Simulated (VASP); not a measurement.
# Band structure of SiO₂

Stishovite (SiO₂) in the tetragonal space group P4₂/mnm; a = 4.157 Å and c = 2.667 Å. The plot shows bands calculated in VASP with the LDA functional (5 × 5 × 7 k-points). Zero is the top of the valence band.

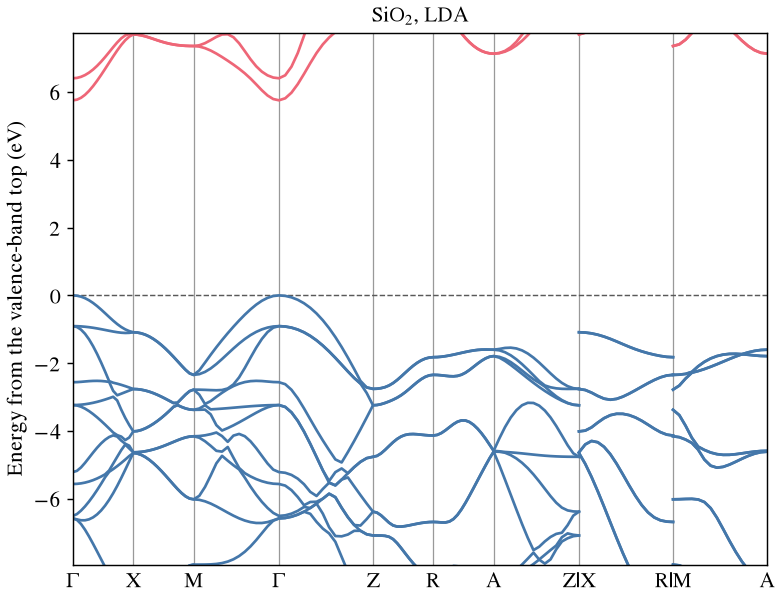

## Read from the plot

1. Where on the path does the valence band peak?
2. Where is the bottom of the conduction band?
3. Is the gap on this path direct, and how large is it?

## Answers

1. At Γ.
2. At Γ.
3. Direct, 5.76 eV.

LDA as a rule gives too small a gap, so the measured one is probably larger.

The run (VASP, SCF and bands, LDA, SiO2, 6 atoms, k-mesh 5×5×7, cutoff 520 eV) took 19 s on 4 MPI ranks of Intel Xeon Platinum 8259CL at 2.50GHz (Skylake/Cascade Lake), shared host.
